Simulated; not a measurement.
# RaF2: band edges against volume, part 2 of 3

How does the volume move the gap of RaF2?

DFT PBEsol, scalar-relativistic, plane waves, PAW.

So far, gap (eV): step 3 (effective masses) 5.94.

The database entry behind the starting cell is an old determination (1936), so it need not match the best structure at ambient conditions.

**6. Effective masses, V/V0 1.05**

Contents of input.yaml:

```yaml
crystal:
  lattice:
    - [0.0, 3.2362060001, 3.2362060001]
    - [3.2362060001, 0.0, 3.2362060001]
    - [3.2362060001, 3.2362060001, 0.0]
  atoms:
    - { symbol: Ra, position: [0.0, 0.0, 0.0] }
    - { symbol: F, position: [0.25, 0.25, 0.25] }
    - { symbol: F, position: [0.75, 0.75, 0.75] }
kpoints:
  mp_grid: { grid: [6, 6, 6] }
hamiltonian:
  xc: pbesol
scf:
  occupations: { method: gaussian, width: 0.01 }
  n_extra_bands: 9
output:
  eigenvalues: true
  eigenstates:
    kpoints:
      - [0.0, 0.0, 0.0]
      - [0.0, 0.004120465, 0.004120465]
      - [0.004120465, 0.0, 0.004120465]
      - [0.004120465, 0.004120465, 0.0]
      - [0.002913609, 0.002913609, 0.005827218]
      - [-0.002913609, 0.002913609, 0.0]
      - [0.002913609, 0.005827218, 0.002913609]
      - [-0.002913609, 0.0, 0.002913609]
      [... 98 more points cut here ...]
checkpoint:
  read: start.run
  write: ck
  compress: false
  write_wavefunctions: false
  write_every: 100000
```

Started as:

```
$ dft run input.yaml --threads 4 --pin off --max-ram 9216MiB --backend cpu --events-out ev --progress --plain --runs-dir out
```

Numbers of over 12 decimals in the logs are rounded to 6 here.

The log of the run:

```text
[...]
Crystal: 3 atoms, lattice volume = 67.786 Å³
Basis set: ecut = 540 eV, 1917 PW (Γ)
Bands: 26, of which v1, the nominal top of the filled ones, is band 17 counted from 1 (16 counted from 0)
Symmetry: 48 space group operations
[...]
k-points: 16 of 216
[...]
--- Band table (eV; the first three rows and the last of 16) ---
  k-point 0: bands = [... 13 lower, 2.8217, 4.0160, 4.0160, 4.0160, 9.9246, 13.6835, 13.6835, 15.6010, ... 5 higher]
  k-point 1: bands = [... 13 lower, 3.0781, 3.8305, 4.0027, 4.0027, 10.5694, 13.5935, 13.5935, 15.2139, ... 5 higher]
  k-point 2: bands = [... 13 lower, 3.5048, 3.6321, 3.9998, 3.9998, 11.8569, 13.5006, 13.5006, 14.1984, ... 5 higher]
  k-point 15: bands = [... 13 lower, 3.8153, 3.8290, 3.8728, 3.9163, 11.4610, 13.5905, 14.3629, 14.7930, ... 5 higher]
[key lines of the parts left out:]
SCF converged after 3 iterations
Free energy (F): -16791.998664 eV
Fermi energy:    7.020805 eV
```

Run time: 2.5 s. Hardware: 4 threads of Arm Neoverse V2, shared host; peak memory 0.46 GiB.

Principal masses from central differences at 0.008 and 0.03 1/Å; none where several bands meet, where no mass tensor could be fitted or where the gap at the point is too small for a parabola. Band extrema:

```
      band     point  k1      k2       k3  valleys in the zone  degeneracy  E - E_VBM (eV)  direct gap there (eV)  m1 (m_e)  m2 (m_e)  m3 (m_e)  DOS mass of one valley (m_e)  conductivity mass (m_e)  non-parabolicity (1/eV)
conduction         Γ   0       0        0                    1           1           5.777                  5.909     0.419     0.419     0.419                         0.419                    0.419                        -
   valence  Γ-K 0.64   0  0.2418  -0.2418                   12           1               0                   7.91      3.01      3.07      7.08                          4.03                     3.75                        -
```

At V/V0 = 1.05 the gap is 5.78 eV, from Γ–K at 0.64 to Γ, against 5.94 eV (Γ–K at 0.65 to Γ) at 1.

**7. Another volume, V/V0 1.025**

The next volume of the series.

The cell differs from the one that the last finished run ended in (a 4.577 → 4.540 Å, b 4.577 → 4.540 Å, c 4.577 → 4.540 Å).

Contents of input.yaml:

```yaml
crystal:
  lattice:
    - [0.0, 3.2103152429, 3.2103152429]
    - [3.2103152429, 0.0, 3.2103152429]
    - [3.2103152429, 3.2103152429, 0.0]
  atoms:
    - { symbol: Ra, position: [0.0, 0.0, 0.0] }
    - { symbol: F, position: [0.25, 0.25, 0.25] }
    - { symbol: F, position: [0.75, 0.75, 0.75] }
kpoints:
  mp_grid: { grid: [6, 6, 6] }
hamiltonian:
  xc: pbesol
scf:
  occupations: { method: gaussian, width: 0.02 }
output:
  forces: true
  stress: true
  eigenvalues: true
```

The log of the run:

```text
[...]
Crystal: 3 atoms, lattice volume = 66.172 Å³
Basis set: ecut = 540 eV, 1917 PW (Γ), exchange–correlation on 80×80×80 points (8 copies of the dense FFT grid, shifted against one another)
Bands: 21, of which v1, the nominal top of the filled ones, is band 17 counted from 1 (16 counted from 0)
Symmetry: 48 space group operations
[...]
k-points: 16 of 216
[...]
--- Band table (eV; the first three rows and the last of 16) ---
  k-point 0: bands = [... 13 lower, 2.9984, 4.2477, 4.2477, 4.2477, 10.2572, 14.0228, 14.0228, 16.0350]
  k-point 1: bands = [... 13 lower, 3.2721, 4.0566, 4.2371, 4.2371, 10.9167, 13.9312, 13.9312, 15.6347]
  k-point 2: bands = [... 13 lower, 3.7148, 3.8670, 4.2431, 4.2431, 12.2196, 13.8403, 13.8403, 14.5652]
  k-point 15: bands = [... 13 lower, 4.0426, 4.0878, 4.0936, 4.1722, 11.7418, 13.9691, 14.7271, 15.2061]
[key lines of the parts left out:]
SCF converged after 9 iterations
Free energy (F): -16792.025709 eV
Fermi energy:    7.313227 eV
P = ⅓ Tr σ = -2.1621 GPa (-21.621 kbar)
```

The job ended after 0.85 s (4 threads; peak memory 0.44 GiB; 2.8 s of CPU time).

The run ends at a pressure of -2.16 GPa.

**8. Bands over the whole zone, V/V0 1.025**

input.yaml, the sections that differ from step 7:

```yaml
kpoints:
  mp_grid: { grid: [6, 6, 6] }
  band_path:
    path:
      - [[0.0, 0.0, 0.0], [0.5, 0.0, 0.5], [0.625, 0.25, 0.625]]
      - [[0.375, 0.375, 0.75], [0.0, 0.0, 0.0], [0.5, 0.5, 0.5], [0.5, 0.25, 0.75], [0.5, 0.0, 0.5]]
    npoints: 8
scf:
  occupations: { method: gaussian, width: 0.01 }
  n_extra_bands: 9
output:
  eigenvalues: true
  boltztrap: { nscf_kmesh: [12, 12, 12] }
checkpoint:
  read: start.run
  write: ck
  compress: false
  write_wavefunctions: false
  write_every: 100000
# crystal, hamiltonian: as in step 7
```

The log of the run:

```text
[...]
Crystal: 3 atoms, lattice volume = 66.172 Å³
Basis set: ecut = 540 eV, 1917 PW (Γ)
Bands: 26, of which v1, the nominal top of the filled ones, is band 17 counted from 1 (16 counted from 0)
Symmetry: 48 space group operations
[...]
k-points: 16 of 216
[...]
--- Band table (eV; the first three rows and the last of 16) ---
  k-point 0: bands = [... 13 lower, 2.9985, 4.2478, 4.2478, 4.2478, 10.2573, 14.0229, 14.0229, 16.0350, ... 5 higher]
  k-point 1: bands = [... 13 lower, 3.2722, 4.0567, 4.2372, 4.2372, 10.9168, 13.9313, 13.9313, 15.6347, ... 5 higher]
  k-point 2: bands = [... 13 lower, 3.7149, 3.8671, 4.2432, 4.2432, 12.2196, 13.8403, 13.8403, 14.5652, ... 5 higher]
  k-point 15: bands = [... 13 lower, 4.0427, 4.0879, 4.0937, 4.1723, 11.7419, 13.9691, 14.7271, 15.2062, ... 5 higher]
[key lines of the parts left out:]
SCF converged after 3 iterations
Free energy (F): -16792.025774 eV
Fermi energy:    7.313229 eV
```

Run time: 2.5 s. Hardware: 4 threads; peak memory 0.43 GiB.

**9. Effective masses, V/V0 1.025**

input.yaml, the sections that differ from step 8:

```yaml
kpoints:
  mp_grid: { grid: [6, 6, 6] }
output:
  eigenvalues: true
  eigenstates:
    kpoints:
      - [0.0, 0.0, 0.0]
      - [0.0, 0.0040875, 0.0040875]
      - [0.0040875, 0.0, 0.0040875]
      - [0.0040875, 0.0040875, 0.0]
      - [0.002890299, 0.002890299, 0.005780598]
      - [-0.002890299, 0.002890299, 0.0]
      - [0.002890299, 0.005780598, 0.002890299]
      - [-0.002890299, 0.0, 0.002890299]
      [... 98 more points cut here ...]
# crystal, hamiltonian, scf, checkpoint: as in step 8
```

The log of the run:

```text
[...]
Crystal: 3 atoms, lattice volume = 66.172 Å³
Basis set: ecut = 540 eV, 1917 PW (Γ)
Bands: 26, of which v1, the nominal top of the filled ones, is band 17 counted from 1 (16 counted from 0)
Symmetry: 48 space group operations
[...]
k-points: 16 of 216
[...]
--- Band table (eV; the first three rows and the last of 16) ---
  k-point 0: bands = [... 13 lower, 2.9985, 4.2478, 4.2478, 4.2478, 10.2573, 14.0229, 14.0229, 16.0350, ... 5 higher]
  k-point 1: bands = [... 13 lower, 3.2722, 4.0567, 4.2372, 4.2372, 10.9168, 13.9313, 13.9313, 15.6347, ... 5 higher]
  k-point 2: bands = [... 13 lower, 3.7149, 3.8671, 4.2432, 4.2432, 12.2196, 13.8403, 13.8403, 14.5652, ... 5 higher]
  k-point 15: bands = [... 13 lower, 4.0427, 4.0879, 4.0937, 4.1723, 11.7419, 13.9691, 14.7271, 15.2062, ... 5 higher]
[key lines of the parts left out:]
SCF converged after 3 iterations
Free energy (F): -16792.025774 eV
Fermi energy:    7.313229 eV
```

The job ended after 2.4 s (4 threads; peak memory 0.46 GiB).

At V/V0 = 1.025 the gap is 5.86 eV, from Γ–K at 0.65 to Γ, against 5.78 eV (Γ–K at 0.64 to Γ) at 1.05.

**10. Another volume, V/V0 0.975**

The next volume of the series.

The cell differs from the one that the last finished run ended in (a 4.540 → 4.465 Å, b 4.540 → 4.465 Å, c 4.540 → 4.465 Å).

Contents of input.yaml:

```yaml
crystal:
  lattice:
    - [0.0, 3.1572424324, 3.1572424324]
    - [3.1572424324, 0.0, 3.1572424324]
    - [3.1572424324, 3.1572424324, 0.0]
  atoms:
    - { symbol: Ra, position: [0.0, 0.0, 0.0] }
    - { symbol: F, position: [0.25, 0.25, 0.25] }
    - { symbol: F, position: [0.75, 0.75, 0.75] }
kpoints:
  mp_grid: { grid: [6, 6, 6] }
hamiltonian:
  xc: pbesol
scf:
  occupations: { method: gaussian, width: 0.02 }
output:
  forces: true
  stress: true
  eigenvalues: true
```

The log of the run:

```text
[...]
Crystal: 3 atoms, lattice volume = 62.944 Å³
Basis set: ecut = 540 eV, 1807 PW (Γ), exchange–correlation on 80×80×80 points (8 copies of the dense FFT grid, shifted against one another)
Bands: 21, of which v1, the nominal top of the filled ones, is band 17 counted from 1 (16 counted from 0)
Symmetry: 48 space group operations
[...]
k-points: 16 of 216
[...]
--- Band table (eV; the first three rows and the last of 16) ---
  k-point 0: bands = [... 13 lower, 3.3805, 4.7526, 4.7526, 4.7526, 10.9747, 14.7487, 14.7487, 16.9696]
  k-point 1: bands = [... 13 lower, 3.6942, 4.5500, 4.7488, 4.7488, 11.6652, 14.6540, 14.6540, 16.5388]
  k-point 2: bands = [... 13 lower, 4.1711, 4.3844, 4.7772, 4.7772, 12.9971, 14.5680, 14.5680, 15.3509]
  k-point 15: bands = [... 13 lower, 4.5395, 4.5532, 4.6805, 4.7375, 12.3433, 14.7845, 15.5060, 16.0929]
[key lines of the parts left out:]
SCF converged after 9 iterations
Free energy (F): -16792.044428 eV
Fermi energy:    7.949915 eV
P = ⅓ Tr σ = 0.4319 GPa (4.319 kbar)
```

It took 0.79 s on 4 threads; peak memory 0.43 GiB; 2.6 s of CPU time.

The run ends at a pressure of 0.43 GPa.

**11. Band mesh and path, V/V0 0.975**

input.yaml, the sections that differ from step 10:

```yaml
kpoints:
  mp_grid: { grid: [6, 6, 6] }
  band_path:
    path:
      - [[0.0, 0.0, 0.0], [0.5, 0.0, 0.5], [0.625, 0.25, 0.625]]
      - [[0.375, 0.375, 0.75], [0.0, 0.0, 0.0], [0.5, 0.5, 0.5], [0.5, 0.25, 0.75], [0.5, 0.0, 0.5]]
    npoints: 8
scf:
  occupations: { method: gaussian, width: 0.01 }
  n_extra_bands: 9
output:
  eigenvalues: true
  boltztrap: { nscf_kmesh: [12, 12, 12] }
checkpoint:
  read: start.run
  write: ck
  compress: false
  write_wavefunctions: false
  write_every: 100000
# crystal, hamiltonian: as in step 10
```

The log of the run:

```text
[...]
Crystal: 3 atoms, lattice volume = 62.944 Å³
Basis set: ecut = 540 eV, 1807 PW (Γ)
Bands: 26, of which v1, the nominal top of the filled ones, is band 17 counted from 1 (16 counted from 0)
Symmetry: 48 space group operations
[...]
k-points: 16 of 216
[...]
--- Band table (eV; the first three rows and the last of 16) ---
  k-point 0: bands = [... 13 lower, 3.3806, 4.7527, 4.7527, 4.7527, 10.9747, 14.7487, 14.7487, 16.9696, ... 5 higher]
  k-point 1: bands = [... 13 lower, 3.6943, 4.5501, 4.7489, 4.7489, 11.6653, 14.6540, 14.6540, 16.5388, ... 5 higher]
  k-point 2: bands = [... 13 lower, 4.1712, 4.3845, 4.7773, 4.7773, 12.9972, 14.5680, 14.5680, 15.3509, ... 5 higher]
  k-point 15: bands = [... 13 lower, 4.5396, 4.5533, 4.6806, 4.7376, 12.3434, 14.7845, 15.5060, 16.0929, ... 5 higher]
[key lines of the parts left out:]
SCF converged after 3 iterations
Free energy (F): -16792.044483 eV
Fermi energy:    7.949910 eV
```

Run time: 2.4 s. Hardware: 4 threads; peak memory 0.42 GiB.

The electronic bands at the labelled points (eV, zero at the Fermi level of the run; v1 is the highest filled band, c1 the lowest empty one):

```
    point     v4     v3     v2     v1    c1    c2    c3    c4
        Γ  -4.57  -3.20  -3.20  -3.20  3.02  6.80  6.80  9.02
        X  -3.51  -3.37  -3.11  -3.11  4.21  6.37  8.76  9.57
        U  -3.41  -3.35  -3.24  -3.17  4.48  6.75  7.47  8.32
jump to K  -3.41  -3.35  -3.24  -3.17  4.48  6.75  7.47  8.32
        Γ  -4.57  -3.20  -3.20  -3.20  3.02  6.80  6.80  9.02
        L  -3.86  -3.30  -3.13  -3.13  6.03  6.26  6.61  6.61
        W  -3.42  -3.33  -3.31  -3.31  4.47  7.28  7.39  7.39
        X  -3.51  -3.37  -3.11  -3.11  4.21  6.37  8.76  9.57
```

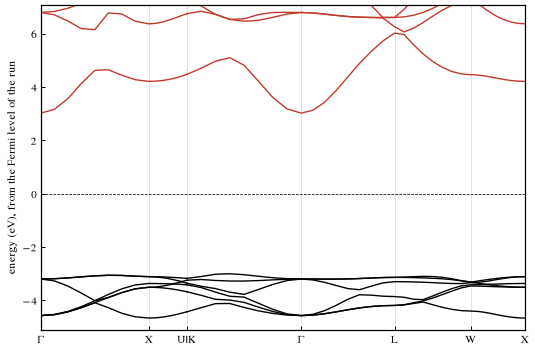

Electronic bands along the path; lines of filled and empty bands in two colours.

On this path the gap is indirect, 6.03 eV, with the valence top between K and Γ and the conduction bottom at Γ. The least direct gap is 6.22 eV.

**12. Curvature at the band edges, V/V0 0.975**

input.yaml, the sections that differ from step 11:

```yaml
kpoints:
  mp_grid: { grid: [6, 6, 6] }
output:
  eigenvalues: true
  eigenstates:
    kpoints:
      - [0.0, 0.0, 0.0]
      - [0.0, 0.004019926, 0.004019926]
      - [0.004019926, 0.0, 0.004019926]
      - [0.004019926, 0.004019926, 0.0]
      - [0.002842517, 0.002842517, 0.005685034]
      - [-0.002842517, 0.002842517, 0.0]
      - [0.002842517, 0.005685034, 0.002842517]
      - [-0.002842517, 0.0, 0.002842517]
      [... 98 more points cut here ...]
# crystal, hamiltonian, scf, checkpoint: as in step 11
```

The log of the run:

```text
[...]
Crystal: 3 atoms, lattice volume = 62.944 Å³
Basis set: ecut = 540 eV, 1807 PW (Γ)
Bands: 26, of which v1, the nominal top of the filled ones, is band 17 counted from 1 (16 counted from 0)
Symmetry: 48 space group operations
[...]
k-points: 16 of 216
[...]
--- Band table (eV; the first three rows and the last of 16) ---
  k-point 0: bands = [... 13 lower, 3.3806, 4.7527, 4.7527, 4.7527, 10.9747, 14.7487, 14.7487, 16.9696, ... 5 higher]
  k-point 1: bands = [... 13 lower, 3.6943, 4.5501, 4.7489, 4.7489, 11.6653, 14.6540, 14.6540, 16.5388, ... 5 higher]
  k-point 2: bands = [... 13 lower, 4.1712, 4.3845, 4.7773, 4.7773, 12.9972, 14.5680, 14.5680, 15.3509, ... 5 higher]
  k-point 15: bands = [... 13 lower, 4.5396, 4.5533, 4.6806, 4.7376, 12.3434, 14.7845, 15.5060, 16.0929, ... 5 higher]
[key lines of the parts left out:]
SCF converged after 3 iterations
Free energy (F): -16792.044483 eV
Fermi energy:    7.949910 eV
```

It took 2.4 s on 4 threads; peak memory 0.45 GiB.

At V/V0 = 0.975 the gap is 6.02 eV, from Γ–K at 0.65 to Γ, against 5.86 eV (Γ–K at 0.65 to Γ) at 1.025.

**13. Another volume, V/V0 0.95**

The next volume of the series.

The cell differs from the one that the last finished run ended in (a 4.465 → 4.427 Å, b 4.465 → 4.427 Å, c 4.465 → 4.427 Å).

Contents of input.yaml:

```yaml
crystal:
  lattice:
    - [0.0, 3.1300234708, 3.1300234708]
    - [3.1300234708, 0.0, 3.1300234708]
    - [3.1300234708, 3.1300234708, 0.0]
  atoms:
    - { symbol: Ra, position: [0.0, 0.0, 0.0] }
    - { symbol: F, position: [0.25, 0.25, 0.25] }
    - { symbol: F, position: [0.75, 0.75, 0.75] }
kpoints:
  mp_grid: { grid: [6, 6, 6] }
hamiltonian:
  xc: pbesol
scf:
  occupations: { method: gaussian, width: 0.02 }
output:
  forces: true
  stress: true
  eigenvalues: true
```

The log of the run:

```text
[...]
Crystal: 3 atoms, lattice volume = 61.330 Å³
Basis set: ecut = 540 eV, 1807 PW (Γ), exchange–correlation on 80×80×80 points (8 copies of the dense FFT grid, shifted against one another)
Bands: 21, of which v1, the nominal top of the filled ones, is band 17 counted from 1 (16 counted from 0)
Symmetry: 48 space group operations
[...]
k-points: 16 of 216
[...]
--- Band table (eV; the first three rows and the last of 16) ---
  k-point 0: bands = [... 13 lower, 3.5872, 5.0280, 5.0280, 5.0280, 11.3620, 15.1375, 15.1375, 17.4736]
  k-point 1: bands = [... 13 lower, 3.9241, 4.8197, 5.0286, 5.0286, 12.0690, 15.0414, 15.0414, 17.0247]
  k-point 2: bands = [... 13 lower, 4.4193, 4.6700, 5.0708, 5.0708, 13.4142, 14.9583, 14.9583, 15.7726]
  k-point 15: bands = [... 13 lower, 4.8053, 4.8114, 5.0064, 5.0502, 12.6659, 15.2243, 15.9232, 16.5689]
[key lines of the parts left out:]
SCF converged after 9 iterations
Free energy (F): -16792.032133 eV
Fermi energy:    8.297107 eV
P = ⅓ Tr σ = 2.0491 GPa (20.491 kbar)
```

Elapsed: 0.79 s, on 4 threads; peak memory 0.43 GiB; 2.6 s of CPU time.

The run ends at a pressure of 2.05 GPa.

**14. Bands over the whole zone, V/V0 0.95**

input.yaml, the sections that differ from step 13:

```yaml
kpoints:
  mp_grid: { grid: [6, 6, 6] }
  band_path:
    path:
      - [[0.0, 0.0, 0.0], [0.5, 0.0, 0.5], [0.625, 0.25, 0.625]]
      - [[0.375, 0.375, 0.75], [0.0, 0.0, 0.0], [0.5, 0.5, 0.5], [0.5, 0.25, 0.75], [0.5, 0.0, 0.5]]
    npoints: 8
scf:
  occupations: { method: gaussian, width: 0.01 }
  n_extra_bands: 9
output:
  eigenvalues: true
  boltztrap: { nscf_kmesh: [12, 12, 12] }
checkpoint:
  read: start.run
  write: ck
  compress: false
  write_wavefunctions: false
  write_every: 100000
# crystal, hamiltonian: as in step 13
```

The log of the run:

```text
[...]
Crystal: 3 atoms, lattice volume = 61.330 Å³
Basis set: ecut = 540 eV, 1807 PW (Γ)
Bands: 26, of which v1, the nominal top of the filled ones, is band 17 counted from 1 (16 counted from 0)
Symmetry: 48 space group operations
[...]
k-points: 16 of 216
[...]
--- Band table (eV; the first three rows and the last of 16) ---
  k-point 0: bands = [... 13 lower, 3.5873, 5.0281, 5.0281, 5.0281, 11.3620, 15.1375, 15.1375, 17.4736, ... 5 higher]
  k-point 1: bands = [... 13 lower, 3.9242, 4.8198, 5.0287, 5.0287, 12.0691, 15.0415, 15.0415, 17.0247, ... 5 higher]
  k-point 2: bands = [... 13 lower, 4.4194, 4.6701, 5.0709, 5.0709, 13.4142, 14.9584, 14.9584, 15.7727, ... 5 higher]
  k-point 15: bands = [... 13 lower, 4.8054, 4.8115, 5.0065, 5.0503, 12.6659, 15.2244, 15.9232, 16.5689, ... 5 higher]
[key lines of the parts left out:]
SCF converged after 3 iterations
Free energy (F): -16792.032183 eV
Fermi energy:    8.297105 eV
```

The job ended after 2.5 s (4 threads; peak memory 0.41 GiB).

[end of part 2 of 3]

[Launcher and loader lines and one remark on files are left out of these logs.]

[Logs are printed without paths, hosts, clocks, repeated set-up lines and the standing remarks that a program may print on its own settings, such as how far it seeks lower states.]

[Hosts, paths, dates, database ids (printed as entryN), source tags and the programs' standing remarks are cut or masked in the printed files.]
